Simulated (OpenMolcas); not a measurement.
**Run report: V²⁺, multiconfigurational calculation**

System: V²⁺, among 4 point charges of −1 e at 1.95 Å, tetrahedron (Td), whose field is part of the energies.
Method: state-averaged CASSCF, active space 3 electrons in the shell 3d, basis ANO-RCC-VDZP, DKH2 scalar Hamiltonian, spin-orbit coupling by RASSI with atomic mean-field integrals (OpenMolcas).

Output (extracts):
```
--- SEWARD ---
Basis set label: V.ANO-RCC...5S4P2D1F.

      Electronic valence basis set:
      ------------------
      Associated Effective Charge  23.000000 au
      Associated Actual Charge     23.000000 au
      Nuclear Model: Point charge

      Shell  nPrim  nBasis  Cartesian Spherical Contaminant
         s      21       5        X
         p      15       4        X
         d      10       2                 X
         f       6       1                 X
                  Relativistic Douglas-Kroll-Hess integrals:
                    - DKH order of Hamiltonian: 2
                    - DKH order of Properties : 0
                  Atomic mean-field integrals
--- RASSCF ---
Wave function specifications:
      -----------------------------

      Number of closed shell electrons          18
      Number of electrons in active shells       3
      Max number of holes in RAS1 space          0
      Max nr of electrons in RAS3 space          0
      Number of inactive orbitals                9
      Number of active orbitals                  5
      Number of secondary orbitals              20
      Spin quantum number                      1.5
      State symmetry                             1
Orbital specifications:
      -----------------------

      Symmetry species                           1
                                                 a
      Frozen orbitals                            0
      Inactive orbitals                          9
      Active orbitals                            5
      RAS1 orbitals                              0
      RAS2 orbitals                              5
      RAS3 orbitals                              0
      Secondary orbitals                        20
      Deleted orbitals                           0
      Number of basis functions                 34
      Number of CSFs                            10
      Number of root(s) required                10
      Iter CI   SX   CI       RASSCF       Energy    max ROT     max BLB   max BLB  Level Ln srch  Step   QN
          iter iter root      energy       change     param      element    value   shift minimum  type update
 Nr of preliminary CI iterations:   1
        1   1    7    0  -949.52863422    0.00E+00  -1.03E-01*   7  20 1 -1.22E-01*  0.44   0.00    SX    NO
        2   1    7    0  -949.57152307   -4.29E-02*  2.42E-02    9  22 1  7.60E-02*  0.56   0.00    SX    NO
        3   1    6    0  -949.57499186   -3.47E-03* -1.04E-02    4  21 1  5.87E-03*  0.54   0.00    SX    NO
        4   1    6    0  -949.57541004   -4.18E-04*  5.59E-03    8  21 1  4.56E-03*  0.54   0.00    SX    NO
        5   1    5    0  -949.57548759   -7.75E-05*  4.30E-03   11  17 1  1.15E-03*  0.54   1.78    LS   YES
        6   1    6    0  -949.57550606   -1.85E-05* -1.13E-03    8  21 1 -2.81E-03*  0.54   1.02    QN   YES
        7   1    5    0  -949.57551115   -5.10E-06*  3.44E-04   10  23 1 -2.48E-04*  0.54   1.04    QN   YES
        8   1    5    0  -949.57551164   -4.86E-07*  1.84E-04   13  26 1 -9.61E-05   0.54   1.54    LS   YES
        9   1    5    0  -949.57551171   -6.74E-08*  1.92E-05    7  20 1  7.28E-05   0.54   1.00    QN   YES
       10   1    4    0  -949.57551171   -5.08E-09  -4.64E-06    8  18 1  9.85E-06   0.54   1.18    QN   YES
      Convergence after 10 iterations
       11   1    4    0  -949.57551171   -3.02E-10  -4.64E-06    7  11 1 -2.09E-06   0.54   1.18    QN   YES
      Natural orbitals and occupation numbers for root  1
      sym 1:   0.939234   0.060766   0.939234   0.060766   1.000000
      Natural orbitals and occupation numbers for root  2
      sym 1:   0.959901   1.000000   0.959901   0.040099   0.040099
      Natural orbitals and occupation numbers for root  3
      sym 1:   0.052764   0.947236   1.000000   0.052764   0.947236
::    RASSCF root number  1 Total energy:   -949.60012177
::    RASSCF root number  2 Total energy:   -949.60012177
::    RASSCF root number  3 Total energy:   -949.60012177
::    RASSCF root number  4 Total energy:   -949.59330856
::    RASSCF root number  5 Total energy:   -949.59330856
::    RASSCF root number  6 Total energy:   -949.59330856
::    RASSCF root number  7 Total energy:   -949.58504463
::    RASSCF root number  8 Total energy:   -949.52992717
::    RASSCF root number  9 Total energy:   -949.52992717
::    RASSCF root number 10 Total energy:   -949.52992717
--- RASSCF ---
Wave function specifications:
      -----------------------------

      Number of closed shell electrons          18
      Number of electrons in active shells       3
      Max number of holes in RAS1 space          0
      Max nr of electrons in RAS3 space          0
      Number of inactive orbitals                9
      Number of active orbitals                  5
      Number of secondary orbitals              20
      Spin quantum number                      0.5
      State symmetry                             1
Orbital specifications:
      -----------------------

      Symmetry species                           1
                                                 a
      Frozen orbitals                            0
      Inactive orbitals                          9
      Active orbitals                            5
      RAS1 orbitals                              0
      RAS2 orbitals                              5
      RAS3 orbitals                              0
      Secondary orbitals                        20
      Deleted orbitals                           0
      Number of basis functions                 34
      Number of CSFs                            40
      Number of root(s) required                40
      Iter CI   SX   CI       RASSCF       Energy    max ROT     max BLB   max BLB  Level Ln srch  Step   QN
          iter iter root      energy       change     param      element    value   shift minimum  type update
 Nr of preliminary CI iterations:   1
        1   1    6    0  -949.48129036    0.00E+00   1.66E-02   12  25 1 -1.16E-02*  0.54   0.00    SX    NO
        2   1    6    0  -949.48243463   -1.14E-03*  3.12E-03    7  20 1 -1.33E-02*  0.52   0.00    SX    NO
        3   1    5    0  -949.48257477   -1.40E-04*  2.13E-03    7  20 1 -2.18E-03*  0.52   0.00    SX    NO
        4   1    5    0  -949.48259819   -2.34E-05*  1.16E-03    7  20 1 -1.46E-03*  0.52   0.00    SX    NO
        5   1    5    0  -949.48260310   -4.91E-06*  1.06E-03    7  20 1 -4.47E-04*  0.52   1.92    LS   YES
        6   1    5    0  -949.48260456   -1.46E-06*  3.10E-04    7  20 1  4.74E-04*  0.52   1.00    QN   YES
        7   1    5    0  -949.48260478   -2.21E-07*  1.89E-04   12  25 1  5.78E-05   0.52   1.29    QN   YES
        8   1    4    0  -949.48260483   -4.92E-08* -2.39E-05    7  20 1 -1.76E-05   0.52   1.15    QN   YES
        9   1    3    0  -949.48260483   -1.33E-09  -1.50E-06    7  20 1 -2.98E-06   0.52   1.04    QN   YES
      Convergence after  9 iterations
       10   1    3    0  -949.48260483   -1.23E-11  -1.50E-06    7  17 1 -5.46E-07   0.52   1.04    QN   YES
      Natural orbitals and occupation numbers for root  1
      sym 1:   0.166205   0.859540   1.496439   0.243900   0.233917
      Natural orbitals and occupation numbers for root  2
      sym 1:   0.263143   1.496439   0.859540   0.185448   0.195431
      Natural orbitals and occupation numbers for root  3
      sym 1:   0.398877   0.639900   0.937092   0.443227   0.580904
::    RASSCF root number  1 Total energy:   -949.53464756
::    RASSCF root number  2 Total energy:   -949.53464756
::    RASSCF root number  3 Total energy:   -949.53175223
::    RASSCF root number  4 Total energy:   -949.53175223
::    RASSCF root number  5 Total energy:   -949.53175223
::    RASSCF root number  6 Total energy:   -949.53062242
::    RASSCF root number  7 Total energy:   -949.53062242
::    RASSCF root number  8 Total energy:   -949.53062242
::    RASSCF root number  9 Total energy:   -949.52809416
::    RASSCF root number 10 Total energy:   -949.51187949
::    RASSCF root number 11 Total energy:   -949.51187949
::    RASSCF root number 12 Total energy:   -949.51187949
::    RASSCF root number 13 Total energy:   -949.50913461
::    RASSCF root number 14 Total energy:   -949.50913461
::    RASSCF root number 15 Total energy:   -949.50913461
::    RASSCF root number 16 Total energy:   -949.50891096
::    RASSCF root number 17 Total energy:   -949.50891096
::    RASSCF root number 18 Total energy:   -949.50891096
::    RASSCF root number 19 Total energy:   -949.50684602
::    RASSCF root number 20 Total energy:   -949.50684602
::    RASSCF root number 21 Total energy:   -949.50235806
::    RASSCF root number 22 Total energy:   -949.50235806
::    RASSCF root number 23 Total energy:   -949.50235806
::    RASSCF root number 24 Total energy:   -949.49959726
::    RASSCF root number 25 Total energy:   -949.49959726
::    RASSCF root number 26 Total energy:   -949.49767398
::    RASSCF root number 27 Total energy:   -949.49767398
::    RASSCF root number 28 Total energy:   -949.49767398
::    RASSCF root number 29 Total energy:   -949.44567570
::    RASSCF root number 30 Total energy:   -949.44567570
--- RASSI ---
SPIN-FREE ENERGIES:
  (Shifted by EMIN (a.u.) =       -949.6001217721)

 SF State       Relative EMIN(au)   Rel lowest level(eV)    D:o, cm**(-1)      L_eff

     1             0.0000000000        0.0000000000              0.0000         3.0
     2             0.0000000000        0.0000000000              0.0000         3.0
     3             0.0000000000        0.0000000000              0.0000         3.0
     4             0.0068132105        0.1853969035           1495.3269         3.0
     5             0.0068132105        0.1853969035           1495.3269         3.0
     6             0.0068132105        0.1853969035           1495.3269         3.0
     7             0.0150771458        0.4102700371           3309.0510         3.0
    11             0.0654742110        1.7816440445          14369.9283         4.0
    12             0.0654742110        1.7816440445          14369.9283         4.0
    13             0.0683695430        1.8604300426          15005.3803         3.9
    14             0.0683695430        1.8604300426          15005.3803         3.9
    15             0.0683695430        1.8604300426          15005.3803         3.9
    16             0.0694993533        1.8911737462          15253.3449         4.1
    17             0.0694993533        1.8911737462          15253.3449         4.1
    18             0.0694993533        1.8911737462          15253.3449         4.1
    10             0.0701946024        1.9100924385          15405.9345         1.0
     8             0.0701946024        1.9100924385          15405.9345         1.0
     9             0.0701946024        1.9100924385          15405.9345         1.0
    19             0.0720276102        1.9599711229          15808.2332         4.0
    20             0.0882422829        2.4011948440          19366.9425         2.9
    21             0.0882422829        2.4011948440          19366.9425         2.9
    22             0.0882422829        2.4011948440          19366.9425         2.9
    23             0.0909871595        2.4758867399          19969.3733         4.9
    24             0.0909871595        2.4758867399          19969.3733         4.9
    25             0.0909871595        2.4758867399          19969.3733         4.9
    26             0.0912108100        2.4819725813          20018.4589         4.6
    27             0.0912108100        2.4819725813          20018.4589         4.6
    28             0.0912108100        2.4819725813          20018.4589         4.6
    29             0.0932757486        2.5381624220          20471.6605         4.8
    30             0.0932757486        2.5381624220          20471.6605         4.8
    31             0.0977637097        2.6602860668          21456.6542         4.0
    32             0.0977637097        2.6602860668          21456.6542         4.0
    33             0.0977637097        2.6602860668          21456.6542         4.0
    34             0.1005245168        2.7354114533          22062.5813         2.2
    35             0.1005245168        2.7354114533          22062.5813         2.2
    36             0.1024477941        2.7877464946          22484.6918         2.7
    37             0.1024477941        2.7877464946          22484.6918         2.7
    38             0.1024477941        2.7877464946          22484.6918         2.7
    39             0.1544460677        4.2026916030          33896.9938         3.0
    40             0.1544460677        4.2026916030          33896.9938         3.0
Eigenvalues of complex Hamiltonian:
   -----------------------------------
  (Shifted by EMIN (a.u.) =       -949.6001217721)

 SO State       Relative EMIN(au)   Rel lowest level(eV)    D:o, cm**(-1)     J-value

     1            -0.0008028378        0.0000000000              0.0000         2.1
     2            -0.0008028378        0.0000000000              0.0000         2.0
     3            -0.0008028378        0.0000000000              0.0000         1.9
     4            -0.0008028378        0.0000000000              0.0000         1.9
     5            -0.0006554868        0.0040096260             32.3398         2.2
     6            -0.0006554868        0.0040096260             32.3398         2.2
     7             0.0002945265        0.0298608035            240.8436         3.2
     8             0.0002945265        0.0298608035            240.8436         3.2
     9             0.0002945265        0.0298608035            240.8436         2.6
    10             0.0002945265        0.0298608035            240.8436         2.6
    11             0.0009692167        0.0482200598            388.9210         3.4
    12             0.0009692167        0.0482200598            388.9210         3.4
    13             0.0064916713        0.1984937049           1600.9597         2.5
    14             0.0064916713        0.1984937049           1600.9597         2.5
    15             0.0066101825        0.2017185589           1626.9699         2.6
    16             0.0066101825        0.2017185589           1626.9699         2.7
    17             0.0066101825        0.2017185589           1626.9699         2.6
    18             0.0066101825        0.2017185589           1626.9699         2.5
    19             0.0070407520        0.2134349531           1721.4690         3.0
    20             0.0070407520        0.2134349531           1721.4690         3.0
    21             0.0071678931        0.2168946375           1749.3732         2.8
    22             0.0071678931        0.2168946375           1749.3732         2.8
    23             0.0071678931        0.2168946375           1749.3732         3.5
    24             0.0071678931        0.2168946375           1749.3732         3.4
    25             0.0151903114        0.4351957614           3510.0905         2.7
    26             0.0151903114        0.4351957614           3510.0905         3.2
    27             0.0151903114        0.4351957614           3510.0905         3.2
    28             0.0151903114        0.4351957614           3510.0905         2.7
    29             0.0653367222        1.7997491141          14515.9556         2.9
    30             0.0653367222        1.7997491141          14515.9556         2.9
    31             0.0653367222        1.7997491141          14515.9556         3.4
    32             0.0653367222        1.7997491141          14515.9556         3.4
    33             0.0677721170        1.8660195835          15050.4629         2.8
    34             0.0677721170        1.8660195835          15050.4629         2.8
    35             0.0686024355        1.8886136999          15232.6968         3.3
    36             0.0686024355        1.8886136999          15232.6968         3.3
    37             0.0686024355        1.8886137000          15232.6968         3.5
    38             0.0686024355        1.8886137000          15232.6968         3.5
    39             0.0690757952        1.9014944738          15336.5872         3.1
    40             0.0690757952        1.9014944738          15336.5872         3.1
    41             0.0694618227        1.9119988158          15421.3105         0.4
Weights of the five most important spin-orbit-free states for each spin-orbit state.

 SO State  Total energy (au)           Spin-free states, spin, and weights
 -------------------------------------------------------------------------------------------------------
    1        -0.000803       3 1.5  0.4725    2 1.5  0.2925    1 1.5  0.2133    5 1.5  0.0094    6 1.5  0.0093
    2        -0.000803       2 1.5  0.4349    3 1.5  0.3721    1 1.5  0.1713    6 1.5  0.0115    5 1.5  0.0050
    3        -0.000803       1 1.5  0.4664    2 1.5  0.3231    3 1.5  0.1888    4 1.5  0.0118    5 1.5  0.0053
    4        -0.000803       1 1.5  0.4533    3 1.5  0.2710    2 1.5  0.2540    4 1.5  0.0092    5 1.5  0.0087
    5        -0.000655       3 1.5  0.3319    2 1.5  0.3319    1 1.5  0.3319    4 1.5  0.0014    5 1.5  0.0014
    6        -0.000655       3 1.5  0.3319    2 1.5  0.3319    1 1.5  0.3319    4 1.5  0.0014    6 1.5  0.0014
    7         0.000295       3 1.5  0.5324    1 1.5  0.2470    2 1.5  0.2058    5 1.5  0.0053    6 1.5  0.0052
    8         0.000295       3 1.5  0.4568    1 1.5  0.3451    2 1.5  0.1833    5 1.5  0.0054    6 1.5  0.0049
    9         0.000295       2 1.5  0.4122    1 1.5  0.3970    3 1.5  0.1761    4 1.5  0.0057    6 1.5  0.0045
   10         0.000295       2 1.5  0.5124    1 1.5  0.3245    3 1.5  0.1483    4 1.5  0.0055    6 1.5  0.0048
   11         0.000969       2 1.5  0.3314    1 1.5  0.3314    3 1.5  0.3314    4 1.5  0.0019    6 1.5  0.0019
   12         0.000969       2 1.5  0.3314    1 1.5  0.3314    3 1.5  0.3314    5 1.5  0.0019    4 1.5  0.0019
```

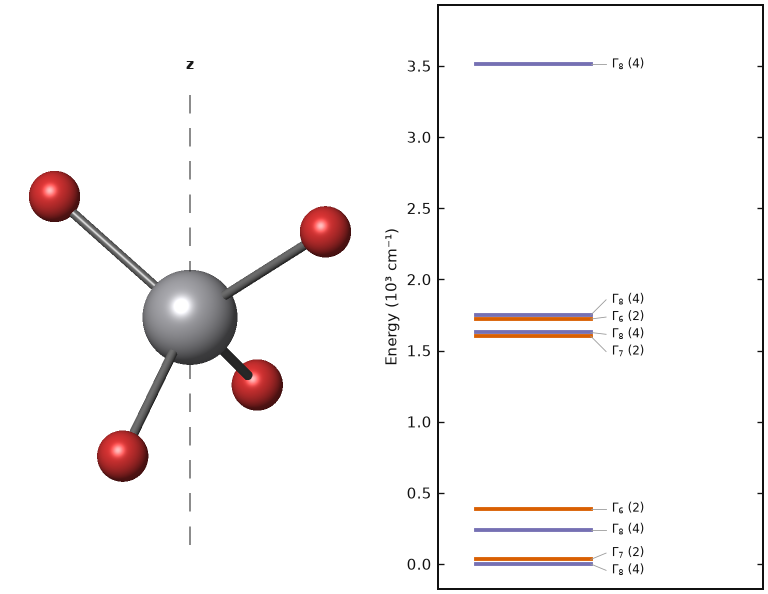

*V²⁺ (3d³) among 4 point charges of −1 e at 1.95 Å, arranged as: tetrahedron (Td), with its levels. Labels give the representation in O, Td, D4 or D3 as the site allows (double group for half-integer spin) where it could be assigned and, in brackets, the degeneracy; spin-free states, where drawn, share the zero of the spin-orbit levels.*

The ground level is Γ₈, 4-fold degenerate, 100 % from states of spin multiplicity 4. The next level lies at 32 cm⁻¹ (Γ₇).

The input:
```
&GATEWAY
Coord
1

V 0.0 0.0 0.0
Basis=ANO-RCC-VDZP
Group=NoSym
NoMove
AngMom=0.0 0.0 0.0
AMFI
XField
4 Angstrom 0
1.125833 1.125833 1.125833 -1.000000
1.125833 -1.125833 -1.125833 -1.000000
-1.125833 1.125833 -1.125833 -1.000000
-1.125833 -1.125833 1.125833 -1.000000
&SEWARD
&RASSCF
FileOrb=start.orb
Symmetry=1
Spin=4
nActEl=3 0 0
Inactive=9
Ras2=5
CIRoot=10 10 1
SDav=10
CIMx=300
Iter=120 100
PrWF=0.3
OrbListing=Nothing
MaxOrb=0
>>> COPY $Project.JobIph JOB001
&RASSCF
FileOrb=start.orb
Symmetry=1
Spin=2
nActEl=3 0 0
Inactive=9
Ras2=5
CIRoot=40 40 1
SDav=40
CIMx=300
Iter=120 100
PrWF=0.3
OrbListing=Nothing
MaxOrb=0
>>> COPY $Project.JobIph JOB002
&RASSI
NrOfJobIphs=2 10 40
1 2 3 4 5 6 7 8 9 10
1 2 3 4 5 6 7 8 9 10 11 12 13 14 15 16 17 18 19 20 21 22 23 24 25 26 27
28 29 30 31 32 33 34 35 36 37 38 39 40
IphNames
JOB001
JOB002
EJob
SpinOrbit
DIPRint=1.0
SOCoupling=1000.0
Subsets=2
Property=9
'ANGMOM' 1 'ANGMOM' 2 'ANGMOM' 3 'MLTPL  1' 1 'MLTPL  1' 2 'MLTPL  1' 3
'AMFI' 1 'AMFI' 2 'AMFI' 3
SOProperty=3
'ANGMOM' 1 'ANGMOM' 2 'ANGMOM' 3
```

The file start.orb holds starting orbitals from an earlier step. A driver script formed the levels outside the program, from RASSI's spin-orbit matrix and the active-space energies, averaged over the components of each term or state.

Launched with:
```bash
OMP_NUM_THREADS=1 MOLCAS_MEM=1689 MOLCAS_PROJECT=a pymolcas a.inp > a.log  # once for each step of the input, in one work folder
```

Results in brief:

| quantity | value |
| --- | --- |
| outcome | converged |
| energy of the lowest spin-free term | −949.60012 hartree |
| energy of the lowest spin-orbit level | −949.60092 hartree |
| largest spread among components of a term | 0.0 cm⁻¹ |
| hardware | 1 thread of Arm Neoverse V1, 24 GiB of memory available, shared host |
| wall time | 11 s |

Remarks:

Without dynamic correlation the splittings between terms come out too large, often by 20 to 50 %. Caveats: point charges lack covalency, field too small at true ligand charges.
